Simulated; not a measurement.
# Run report: ZrB₁₂, single-point calculation

The run: single-point calculation of ZrB₁₂. Method and program: RKS PBE0-D4/def2-TZVP.

The geometry comes from this level: PBE-D4/def2-SVP.

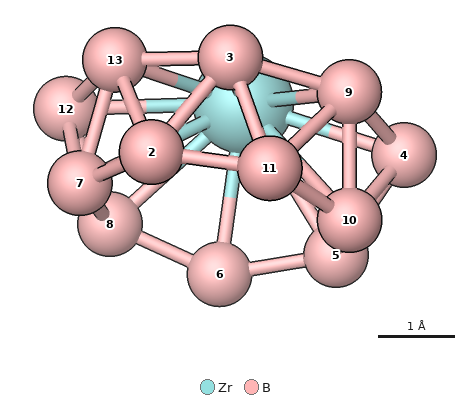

Figure 1. The structure (ball-and-stick view, seen at a tilt; atoms are numbered from 1 in the order of the input). Sticks mark near contacts. Bond lengths as drawn: B–B 1.59 to 1.82 Å and B–Zr 2.29 to 2.89 Å.

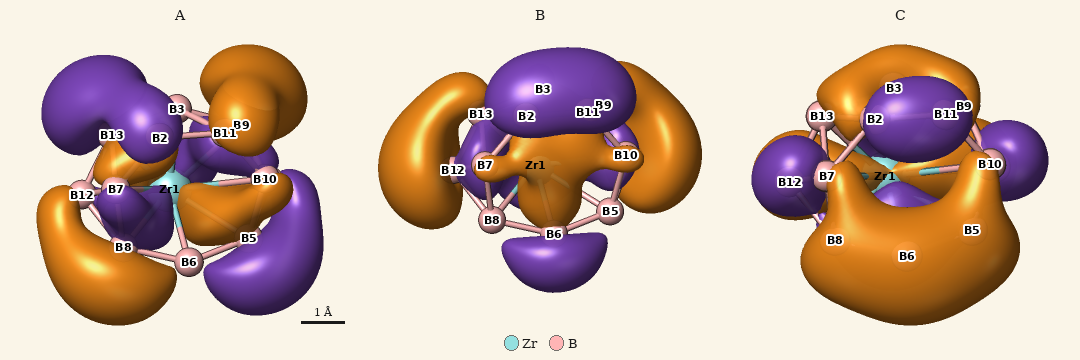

Figure 2. Three frontier orbitals at ±0.06 Å⁻³ᐟ² (orange and purple are the two phases). C is the HOMO−1 (−6.37 eV). By Hirshfeld shares it lies mainly on Zr1 (25 %) and B6 (20 %). B is the HOMO (−5.36 eV). It lies mainly on B4 (15 %), B12 (15 %), Zr1 (15 %), B2 (10 %) and B11 (10 %). A is the LUMO (−3.32 eV). By Hirshfeld shares it lies mainly on Zr1 (15 %), B5 (15 %), B8 (15 %), B9 (10 %) and B13 (10 %). The HOMO–LUMO gap is 2.04 eV between the orbital energies.

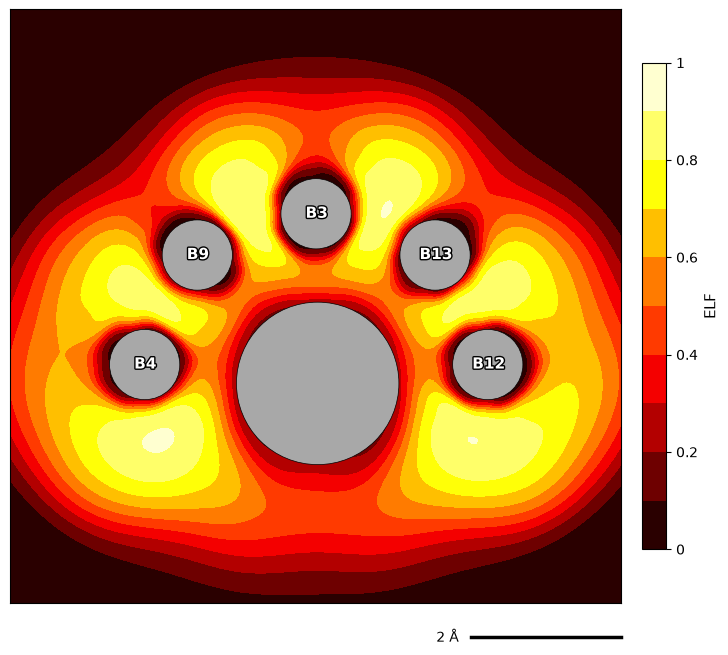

Figure 3. Electron localisation function on the plane of atoms B3, B13 and B12. Grey discs, where drawn, cover atomic cores. Atoms in the plane: B.

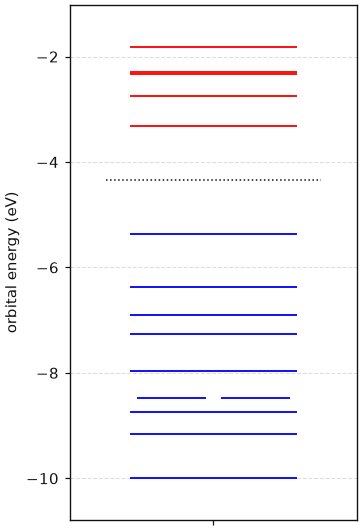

Figure 4. Orbital energies near the frontier; the dotted line parts filled from empty levels, and levels within 0.02 eV of each other stand side by side. Highest filled −5.36 eV, lowest empty −3.32 eV, 2.04 eV apart.

The input and output of the run follow.

**The input**
```yaml
crystal:
  periodic: [false, false, false]
  atoms:
    - {symbol: Zr, position_ang: [0.831540, -0.732863, -1.010533]}
    - {symbol: B, position_ang: [-1.734305, 0.461253, 0.407212]}
    - {symbol: B, position_ang: [-0.938033, 0.817273, -1.093205]}
    - {symbol: B, position_ang: [2.010117, 1.268893, -0.523297]}
    - {symbol: B, position_ang: [1.982999, 0.292678, 0.816538]}
    - {symbol: B, position_ang: [1.167531, -1.017638, 1.240345]}
    - {symbol: B, position_ang: [-1.470651, -1.127156, 0.691296]}
    - {symbol: B, position_ang: [-0.026085, -2.000180, 0.826298]}
    - {symbol: B, position_ang: [0.506194, 1.653797, -0.968964]}
    - {symbol: B, position_ang: [0.926952, 1.609213, 0.679797]}
    - {symbol: B, position_ang: [-0.683478, 1.660396, 0.402279]}
    - {symbol: B, position_ang: [-0.995799, -2.161898, -0.508823]}
    - {symbol: B, position_ang: [-1.576953, -0.723757, -0.958943]}
basis:
  gaussian: {orbitals: def2-TZVP, initial_orbitals: start.molden}
hamiltonian: {xc: pbe0, dispersion: d4}
scf: {omitted_lower_state_checks: [starts]}
output: {orbitals: {seedname: orbitals}}
```

Command:
```bash
dft run in.yaml --threads 4 --pin off --events-out ev --progress --plain --max-ram 6963MiB
```

**Log**
```
Functional definition: PBE0
  name "PBE0"
  cite "Adamo & Barone, J. Chem. Phys. 110, 6158 (1999) doi:10.1063/1.478522"
  cite "Perdew, Burke & Ernzerhof, Phys. Rev. Lett. 77, 3865 (1996) doi:10.1103/PhysRevLett.77.3865"
  parent pbe
  parameter a = 0.25
  parameter kappa = 0.804
  parameter beta = 0.06672455060314922
  exchange = (1 - a)*pbe_x(kappa = kappa, mu = beta*pi^2/3) + a*exact_x
  correlation = pbe_c(beta = beta)
these checks for a lower state are left out or cut short: starts
2427 factors; their error is unknown
mean field evaluation 1: about -9376.2199 eV, gradient 1.1e2 eV
mean field evaluation 2: about -9380.3230 eV, gradient 3.4e0 eV
mean field evaluation 4: about -9380.3903 eV, gradient 2.9e-1 eV
mean field evaluation 8: about -9380.3905 eV, gradient 1.9e-5 eV
mean field -9380.39050479 eV, -344.7229927941 hartree, gradient 1.9e-5 eV, S^2 0.000000; 0 other end points of the search recorded, 0 dependent functions left out
reference -9380.39054046 eV, -344.7229941049 hartree; 36, 36 occupied and 376, 376 virtual orbitals, 2427 factors
Total energy: -9381.02339774 eV, -344.7462511808 hartree
Checks for a lower state left out: starts
```

**Summary**

| quantity | value |
| --- | --- |
| outcome | converged |
| total energy | −9381.0234 eV |
| mean-field energy | −9380.3905 eV |
| dispersion energy | −0.6329 eV |
| SCF solution under orbital rotations | stable |
| HOMO | −5.36 eV |
| LUMO | −3.32 eV |
| hardware | 4 threads of Arm Neoverse V1, 23 GiB of memory available, shared host |
| wall time | 20 s (CPU time 77 s) |
| peak memory | 1.9 GiB |
